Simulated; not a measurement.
# Run report: GdTiGe, single-point calculation

- system: GdTiGe (P4/nmm, 6 atoms in the cell)
- method: DFT, PBEsol, plane waves, PAW, spin-polarised

The structure derives from an entry of the Crystallography Open Database. Figures and captions count atoms from 1; the log counts them from 0 in places.

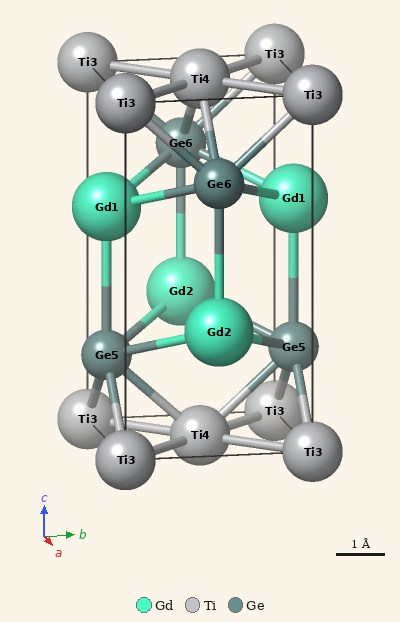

Figure 1. The structure (ball-and-stick view of the cell of the calculation, seen slightly off an axis; atoms are numbered from 1 in the order of the input). An atom can appear more than once, as a periodic image.

**Key numbers**

| quantity | value |
| --- | --- |
| outcome | converged |
| space group (tolerance 0.01 Å) | P4/nmm (129) |
| electrons treated | 88 |
| free energy | −31914.1428 eV |
| Fermi energy | 13.305 eV |
| gap on the k-point mesh | none (metallic) |
| net moment of the cell | 13.81 μB |
| integrated absolute moment | 16.15 μB |
| pressure | 0.09 GPa |
| largest force (length of the vector) | 0.004 eV/Å |
| hardware | 8 threads of Arm Neoverse V2, 24 GiB of memory available, shared host |
| wall time | 6.7 s (CPU time 49 s) |
| peak memory | 0.75 GiB |

Settings chosen away from the usual ones: basis.ecutwfc set to 300 eV (from 420). These settings are looser than, or depart from, a standard set-up, so the numbers are not reference values for this system. The program warns: the cutoff is below the recommended one.

**The input**
```yaml
crystal:
  lattice:
    - [4.0147507239, 0.0, 0.0]
    - [0.0, 4.0147507239, 0.0]
    - [0.0, 0.0, 7.6935544985]
  atoms:
    - { symbol: Gd, position: [0.5, 0.0, 0.6529071592], spin: 7.84 }
    - { symbol: Gd, position: [0.0, 0.5, 0.3470928408], spin: 7.84 }
    - { symbol: Ti, position: [0.0, 0.0, 0.0], spin: -0.38 }
    - { symbol: Ti, position: [0.5, 0.5, 0.0], spin: -0.38 }
    - { symbol: Ge, position: [0.5, 0.0, 0.2372334952] }
    - { symbol: Ge, position: [0.0, 0.5, 0.7627665048] }
basis:
  ecutwfc: "300 eV"
kpoints:
  mp_grid: { grid: [8, 8, 4] }
hamiltonian:
  xc: pbesol
scf:
  occupations: { method: gaussian, width: 0.05 }
  lower_state_search: "off"
output:
  forces: true
  eigenvalues: true
  stress: true
magnetization:
  spin_polarized: true
```

Command:
```bash
dft run input.yaml --threads 8 --pin off --max-ram 14336MiB --backend cpu --events-out ev --progress --plain --runs-dir out
```

**Log**
```
Warning: basis.ecutwfc = 300 eV is below the records' recommended 420 eV, and the density's cutoff is lower with it unless basis.ecutrho_ratio is high enough to keep the records' density cutoff: compare with a run at a higher cutoff
Engine: dft, aarch64-unknown-linux-gnu
Pseudopotentials: kind: paw
Pseudopotential: Gd, paw, valence charge 18, recommended cutoff 420 eV (normal), Gd.paw
Pseudopotential: Ti, paw, valence charge 12, recommended cutoff 420 eV (normal), Ti.paw
Pseudopotential: Ge, paw, valence charge 14, recommended cutoff 420 eV (normal), Ge.paw
Functional definition: PBEsol
  exchange = pbesol_x
  correlation = pbesol_c
Crystal: 6 atoms, lattice volume = 124.006 Å³
Basis set: ecut = 300 eV, 1473 PW (Γ), exchange–correlation on 48×48×90 points (8 copies of the dense FFT grid, shifted against one another)
Bands: 63, of which v1, the nominal top of the filled ones, is band 44 counted from 1 (43 counted from 0)
Symmetry: 16 space group operations
Space group: P4/nmm (ITA 129), of the structure as read, at distance tolerance 5.0e-5 Å
Magnetic group: BNS 129.411 (UNI 1071), of the structure as read, at distance tolerance 5.0e-5 Å
k-points: 45 of 256
Non-local potential: Gd, projectors of the file, l = 0: 3, l = 1: 2, l = 2: 2, l = 3: 3
Non-local potential: Ti, projectors of the file, l = 0: 3, l = 1: 2, l = 2: 3, l = 3: 1
Non-local potential: Ge, projectors of the file, l = 0: 2, l = 1: 2, l = 2: 3, l = 3: 1
PAW form: soft (Blöchl's): semilocal exchange-correlation on the pseudo side does not see the compensation charge
PAW frozen core: Gd, regenerated for the run's functional, and the local potential with it (the file was generated under x = pbe(κ = 0.804, μ = 0.2195149727645171), c = pbe(β = 0.06672455060314922))
PAW frozen core: Ti, regenerated for the run's functional, and the local potential with it (the file was generated under x = pbe(κ = 0.804, μ = 0.2195149727645171), c = pbe(β = 0.06672455060314922))
PAW frozen core: Ge, regenerated for the run's functional, and the local potential with it (the file was generated under x = pbe(κ = 0.804, μ = 0.2195149727645171), c = pbe(β = 0.06672455060314922))
PAW one-centre angular grid: Gd, 590 points (default); XC on 64 Gauss nodes
PAW one-centre angular grid: Ti, 590 points (default); XC on 64 Gauss nodes
PAW one-centre angular grid: Ge, 590 points (default); XC on 64 Gauss nodes
Initial density: superposition of atomic densities (chi_scale 0.1, normalization cell, long waves kept (reshape's long-wave potential 0.14 eV rms))
Starting moments: Σ|m| = 16.44 μB on 4 of 6 sites
Initial wavefunctions: pseudopotential atomic-orbital guess
Functional: x = pbesol(κ = 0.804, μ = 0.12345679012345678), c = pbesol(β = 0.046)
SCF iter   1: F=—  HF=-31910.835772 eV  |F-HF|=—  |Δ(HF+E_count)|=         —  Δρ=1.62e-1 (↑1.62e-1 ↓1.12e-1)  dr2=4.28e1  dr2_m=1.81e1  M=13.847 μB ∫|m|=14.293 μB  β_m=0.23  ethr=3.10e-3  ⟨swp⟩=5.9  Hψ=20521  notcnv=0  defer=13
Mixer restart at iter 1: flushing history
preconditioner: auto → Kerker (q_TF=auto, 2.577 Å⁻¹)  [metal: Δε(μ)=0.001 eV  Ē_g=13.019 eV  σ=0.050 eV  W_gap=0.01  n_scr=38 (ndim 8)  ℏωp=27.5 eV  f_vac=0.000  D(μ)=32.32/eV (n_scr^D=676)]
spin=Collinear: Kerker preconditioning applied to the charge; magnetization (m = ρ↑ − ρ↓) channel mixes plain (no charge-response kernel on spin).
SCF iter   2: F=—  HF=-31912.170700 eV  |F-HF|=—  |Δ(HF+E_count)|=    1.33e0  Δρ=1.73e-1 (↑1.14e-1 ↓1.73e-1)  dr2=4.82e0  dr2_m=2.31e1  M=14.959 μB ∫|m|=16.112 μB  β_m=0.13  ethr=3.10e-3  ⟨swp⟩=3.7  Hψ=12632  notcnv=0  defer=435
Mixer restart at iter 2: flushing history
SCF iter   3: F=—  HF=-31911.982223 eV  |F-HF|=—  |Δ(HF+E_count)|=   1.88e-1  Δρ=1.49e-1 (↑1.08e-1 ↓1.49e-1)  dr2=2.31e0  dr2_m=1.87e1  M=14.901 μB ∫|m|=16.120 μB  β_m=0.84  ethr=3.10e-3  ⟨swp⟩=2.1  Hψ=8214  notcnv=0  defer=434
Mixer restart at iter 3: flushing history
SCF iter   4: F=—  HF=-31909.813165 eV  |F-HF|=—  |Δ(HF+E_count)|=    2.17e0  Δρ=3.15e-2 (↑2.12e-2 ↓3.15e-2)  dr2=6.28e-1  dr2_m=6.62e-1  M=14.268 μB ∫|m|=15.818 μB  β_m=0.30  ethr=2.63e-3  ⟨swp⟩=2.5  Hψ=10761  notcnv=0  defer=440
SCF iter   5: F=—  HF=-31912.000488 eV  |F-HF|=—  |Δ(HF+E_count)|=    2.19e0  Δρ=2.64e-2 (↑1.51e-2 ↓2.64e-2)  dr2=4.73e-1  dr2_m=4.29e-1  M=14.221 μB ∫|m|=15.877 μB  β_m=1.00  ethr=7.13e-4  ⟨swp⟩=2.5  Hψ=10956  notcnv=0  defer=441
SCF iter   6: F=—  HF=-31912.624212 eV  |F-HF|=—  |Δ(HF+E_count)|=   6.24e-1  Δρ=5.77e-3 (↑3.60e-3 ↓5.77e-3)  dr2=1.78e-1  dr2_m=6.64e-3  M=13.971 μB ∫|m|=15.876 μB  β_m=0.30  ethr=5.37e-4  ⟨swp⟩=2.4  Hψ=8900  notcnv=0  defer=446
SCF iter   7: F=—  HF=-31913.399550 eV  |F-HF|=—  |Δ(HF+E_count)|=   7.75e-1  Δρ=4.33e-3 (↑2.33e-3 ↓4.33e-3)  dr2=4.98e-2  dr2_m=9.46e-3  M=13.961 μB ∫|m|=15.948 μB  β_m=1.00  ethr=2.02e-4  ⟨swp⟩=2.0  Hψ=11169  notcnv=0  defer=517
SCF iter   8: F=—  HF=-31913.737640 eV  |F-HF|=—  |Δ(HF+E_count)|=   3.38e-1  Δρ=1.33e-3 (↑1.33e-3 ↓1.26e-3)  dr2=2.36e-3  dr2_m=1.50e-3  M=13.861 μB ∫|m|=16.000 μB  β_m=0.30  ethr=5.65e-5  ⟨swp⟩=2.0  Hψ=9020  notcnv=0  defer=536
SCF iter   9: F=—  HF=-31913.940676 eV  |F-HF|=—  |Δ(HF+E_count)|=   2.03e-1  Δρ=1.19e-3 (↑1.15e-3 ↓1.19e-3)  dr2=5.42e-4  dr2_m=1.39e-3  M=13.850 μB ∫|m|=16.030 μB  β_m=1.00  ethr=2.68e-6  ⟨swp⟩=2.0  Hψ=10283  notcnv=0  defer=558
SCF iter  10: F=—  HF=-31914.043101 eV  |F-HF|=—  |Δ(HF+E_count)|=   1.02e-1  Δρ=5.56e-4 (↑5.40e-4 ↓5.56e-4)  dr2=2.81e-4  dr2_m=3.09e-4  M=13.827 μB ∫|m|=16.078 μB  β_m=1.00  ethr=6.16e-7  ⟨swp⟩=2.0  Hψ=9761  notcnv=0  defer=560
SCF iter  11: F=—  HF=-31914.091481 eV  |F-HF|=—  |Δ(HF+E_count)|=   4.84e-2  Δρ=3.81e-4 (↑2.53e-4 ↓3.81e-4)  dr2=1.57e-4  dr2_m=6.93e-5  M=13.818 μB ∫|m|=16.102 μB  β_m=1.00  ethr=3.20e-7  ⟨swp⟩=2.0  Hψ=9504  notcnv=0  defer=560
SCF iter  12: F=—  HF=-31914.116723 eV  |F-HF|=—  |Δ(HF+E_count)|=   2.52e-2  Δρ=2.71e-4 (↑1.38e-4 ↓2.71e-4)  dr2=1.52e-4  dr2_m=2.58e-5  M=13.815 μB ∫|m|=16.116 μB  β_m=0.30  ethr=1.79e-7  ⟨swp⟩=2.0  Hψ=8868  notcnv=0  defer=560
Mixer restart at iter 12: flushing history
spin-set hold released at iteration 12 (site moments contracting): the magnetisation degrees of freedom join the quasi-Newton model from the next iteration; the mixer history was flushed
SCF iter  13: F=—  HF=-31914.129694 eV  |F-HF|=—  |Δ(HF+E_count)|=   1.30e-2  Δρ=2.71e-4 (↑1.59e-4 ↓2.71e-4)  dr2=1.21e-4  dr2_m=3.36e-5  M=13.813 μB ∫|m|=16.122 μB  β_m=0.65  ethr=1.73e-7  ⟨swp⟩=2.0  Hψ=8856  notcnv=0  defer=560
SCF iter  14: F=—  HF=-31914.142862 eV  |F-HF|=—  |Δ(HF+E_count)|=   1.32e-2  Δρ=2.19e-4 (↑1.41e-4 ↓2.19e-4)  dr2=1.08e-4  dr2_m=1.79e-5  M=13.810 μB ∫|m|=16.143 μB  β_m=0.81  ethr=1.37e-7  ⟨swp⟩=2.0  Hψ=9599  notcnv=0  defer=560
SCF iter  15: F=—  HF=-31914.142867 eV  |F-HF|=—  |Δ(HF+E_count)|=   5.62e-6  Δρ=1.49e-4 (↑1.09e-4 ↓1.49e-4)  dr2=1.40e-4  dr2_m=4.74e-6  M=13.808 μB ∫|m|=16.143 μB  β_m=0.69  ethr=1.23e-7  ⟨swp⟩=2.0  Hψ=8852  notcnv=0  defer=560
SCF iter  16: F=—  HF=-31914.142846 eV  |F-HF|=—  |Δ(HF+E_count)|=   2.16e-5  Δρ=7.39e-5 (↑4.50e-5 ↓7.39e-5)  dr2=1.32e-5  dr2_m=2.13e-6  M=13.808 μB ∫|m|=16.145 μB  β_m=0.76  ethr=1.23e-7  ⟨swp⟩=2.0  Hψ=6403  notcnv=0  defer=560
SCF iter  17: F=—  HF=-31914.142836 eV  |F-HF|=—  |Δ(HF+E_count)|=   9.79e-6  Δρ=2.40e-5 (↑2.40e-5 ↓1.89e-5)  dr2=4.74e-6  dr2_m=2.77e-7  M=13.807 μB ∫|m|=16.146 μB  β_m=0.88  ethr=1.50e-8  ⟨swp⟩=2.0  Hψ=8909  notcnv=0  defer=592
SCF iter  18: F=—  HF=-31914.142837 eV  |F-HF|=—  |Δ(HF+E_count)|=   8.37e-7  Δρ=2.98e-5 (↑1.55e-5 ↓2.98e-5)  dr2=2.51e-6  dr2_m=7.78e-8  M=13.807 μB ∫|m|=16.146 μB  β_m=0.64  ethr=5.39e-9  ⟨swp⟩=2.0  Hψ=7621  notcnv=0  defer=592
SCF iter  19: F=—  HF=-31914.142836 eV  |F-HF|=—  |Δ(HF+E_count)|=   8.14e-7  Δρ=3.87e-6 (↑3.87e-6 ↓3.43e-6)  dr2=1.74e-7  dr2_m=1.10e-9  M=13.807 μB ∫|m|=16.146 μB  β_m=0.74  ethr=2.85e-9  ⟨swp⟩=2.2  Hψ=6690  notcnv=0  defer=592
SCF iter  20: F=-31914.142836 eV  HF=-31914.142836 eV  |F-HF|=6.95e-9  |Δ(HF+E_count)|=   7.41e-9  Δρ=1.19e-6 (↑6.51e-7 ↓1.19e-6)  dr2=9.64e-9  dr2_m=4.36e-10  M=13.807 μB ∫|m|=16.146 μB  ethr=1.14e-10  ⟨swp⟩=10.1  Hψ=19842  notcnv=0
SCF 1 converged in 20 iterations: F = -31914.142836 eV  dr2 = 9.64e-9
  greatest PAW one-centre occupation: 1.001 electrons in one spin orbital (limit 2), on the Ti atom at site 3 (counted from 0), in its partial waves of l = 1
```

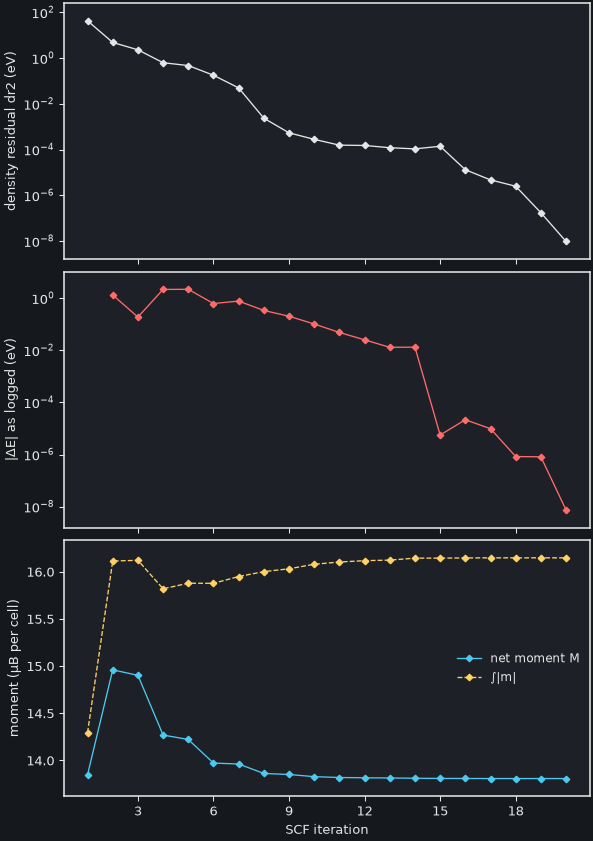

Figure 2. Convergence of the self-consistent field: density residual dr2, size of the energy change and magnetic moment against the SCF iteration. The residual falls almost steadily, with no more than small rises. The net moment starts and ends at 13.8 μB per cell.

```
SCF converged after 20 iterations
Magnetization: 13.8072 μB (50.9036 up, 37.0964 down)
Absolute magnetization: 16.1461 μB (∫|ρ↑−ρ↓|, with the PAW one-centre terms)
Spin contamination: 0.9840 ħ² per cell (⟨S²⟩ above its minimum at these occupations)
Per-site moments (μB) at R_I (Å): [(7.088590840165919, 1.2218281827946933), (7.088590840165917, 1.2218281827946933), (-0.4306487519445308, 1.1191450434324355), (-0.4306487519445307, 1.1191450434324355), (-0.030994748353805817, 1.1191450434324355), (-0.030994748353805113, 1.1191450434324355)]
Free energy (F): -31914.142836 eV
Harris-Foulkes:  -31914.142836 eV  (|F-HF|=6.95e-9)
Internal energy: -31914.139904 eV  (E = F + TS)
E sigma→0 (E₀):  -31914.141370 eV
Entropy (-TS):   -0.002932 eV (-0.489 meV/atom)
Fermi energy:    13.304727 eV
--- Per-component energies (eV) ---
  E_band       = -464.980144
  E_kinetic    = 1583.490760
  E_local      = -9867.550926  (includes V_loc(G=0)·N_el)
  E_nonlocal   = 1460.550455
  E_hartree    = 4228.314052
  E_xc         = -811.242877
  E_vxc        = -883.339227  (∫ρ·V_xc dr)
  E_paw        = -18712.859700  (= ΣΔE_a)
  E_vpaw       = -1214.752340  (= ΣTr[D̂ρ^β])
  E_aug_tail   = -0.011959  (compensation charges beyond the density's cutoff)
  E_ewald      = -9798.266692
  E_core_change = 3.436983  (= ΣΔE_core)
  E_smearing   = -0.002932  (= −TS)
  E_closure    = 0.000000  (closes the sum)
  Σ components = -31914.142836   (vs F -31914.142836, Δ=0.00e0)
--- Forces (eV/Å), atoms counted from 1 ---
  atom   1  Gd    -0.00000000     0.00000000    -0.00411615
  atom   2  Gd     0.00000000     0.00000000     0.00411615
  atom   3  Ti     0.00000000     0.00000000    -0.00000000
  atom   4  Ti     0.00000000     0.00000000    -0.00000000
  atom   5  Ge     0.00000000     0.00000000     0.00256914
  atom   6  Ge     0.00000000     0.00000000    -0.00256914
  max |Σ_I F_I| component: 2.86e-17 eV/Å
--- Stress (GPa, compression-positive) ---
        0.050254       0.000000       0.000000
        0.000000       0.050254       0.000000
        0.000000       0.000000       0.155690
  P = ⅓ Tr σ = 0.0854 GPa (0.854 kbar)
--- Band table (eV; the first three rows and the last of 90) ---
  k-point 0 ↑: bands = ["-42.9294", "-42.8223", "-31.3001", "-31.2675", "-19.4177", "-19.4177", "-19.3355", "-19.2209", "-19.0241", "-19.0241", "-10.3224", "-10.3215", "-10.3215", "-10.3188", "-10.3188", "-10.3185", "-10.3181", "-10.3181", "-10.3171", "-10.3052", "-8.7976", "-8.7509", "-8.7509", "-8.6140", "-8.6140", "-8.5993", "3.9191", "4.9154", "8.9362", "8.9547", "8.9547", "8.9749", "8.9749", "8.9814", "8.9966", "9.0064", "9.0119", "9.0205", "9.0205", "9.0378", "9.0430", "9.0430", "9.1975", "10.8894", "11.7641", "11.7641", "12.0196", "12.3417", "12.9302", "13.2187", "13.4196", "13.4196", "13.9548", "14.8062", "14.8062", "15.2675", "15.7139", "15.8641", "16.3171", "16.3171", "16.6325", "16.8863", "16.8863"]
  k-point 1 ↑: bands = ["-42.9293", "-42.8221", "-31.3001", "-31.2674", "-19.4159", "-19.4159", "-19.3325", "-19.2217", "-19.0243", "-19.0243", "-10.3202", "-10.3201", "-10.3195", "-10.3195", "-10.3177", "-10.3173", "-10.3166", "-10.3166", "-10.3160", "-10.3058", "-8.7943", "-8.7516", "-8.7516", "-8.6128", "-8.6128", "-8.6027", "4.0498", "4.7668", "8.9486", "8.9607", "8.9607", "8.9695", "8.9695", "8.9823", "9.0011", "9.0039", "9.0127", "9.0320", "9.0320", "9.0406", "9.0406", "9.0521", "9.2291", "10.4785", "11.8078", "11.8078", "12.1510", "12.5559", "12.9371", "13.3055", "13.3055", "13.5392", "13.5718", "14.9557", "14.9557", "15.6160", "15.8044", "15.9811", "15.9811", "16.1724", "16.6261", "16.9995", "17.1428"]
  k-point 2 ↑: bands = ["-42.9298", "-42.8214", "-31.3002", "-31.2673", "-19.4129", "-19.4129", "-19.3348", "-19.2192", "-19.0268", "-19.0268", "-10.3208", "-10.3190", "-10.3181", "-10.3181", "-10.3181", "-10.3169", "-10.3159", "-10.3159", "-10.3146", "-10.3085", "-8.7903", "-8.7518", "-8.7518", "-8.6122", "-8.6122", "-8.6072", "4.3095", "4.4888", "8.9526", "8.9573", "8.9573", "8.9721", "8.9721", "8.9889", "8.9998", "9.0002", "9.0019", "9.0382", "9.0382", "9.0446", "9.0446", "9.0536", "9.3629", "10.0472", "11.8584", "11.8584", "12.3571", "12.8499", "12.9350", "13.1300", "13.1917", "13.1917", "13.7022", "15.2805", "15.2805", "15.5005", "15.5005", "15.7509", "16.3412", "16.5795", "16.6223", "17.0645", "17.4139"]
  k-point 44 ↓: bands = ["-43.2678", "-43.2678", "-28.1101", "-28.1101", "-19.8863", "-19.8863", "-19.6574", "-19.6574", "-19.3815", "-19.3815", "-10.3272", "-10.3272", "-10.3242", "-10.3242", "-10.3219", "-10.3219", "-10.3060", "-10.3060", "-10.3052", "-10.3052", "-6.6275", "-6.6275", "-6.3866", "-6.3866", "-6.3233", "-6.3233", "5.3759", "5.3759", "10.1172", "10.1172", "11.4302", "11.4302", "11.8957", "11.8957", "12.6893", "12.6893", "12.9307", "12.9307", "14.0588", "14.0588", "14.0999", "14.0999", "14.1729", "14.1729", "14.1838", "14.1838", "14.1959", "14.1959", "14.2060", "14.2060", "14.2188", "14.2188", "14.2660", "14.2660", "15.0706", "15.0706", "15.6414", "15.6414", "16.9213", "16.9213", "18.6468", "18.6468", "19.2822"]
```
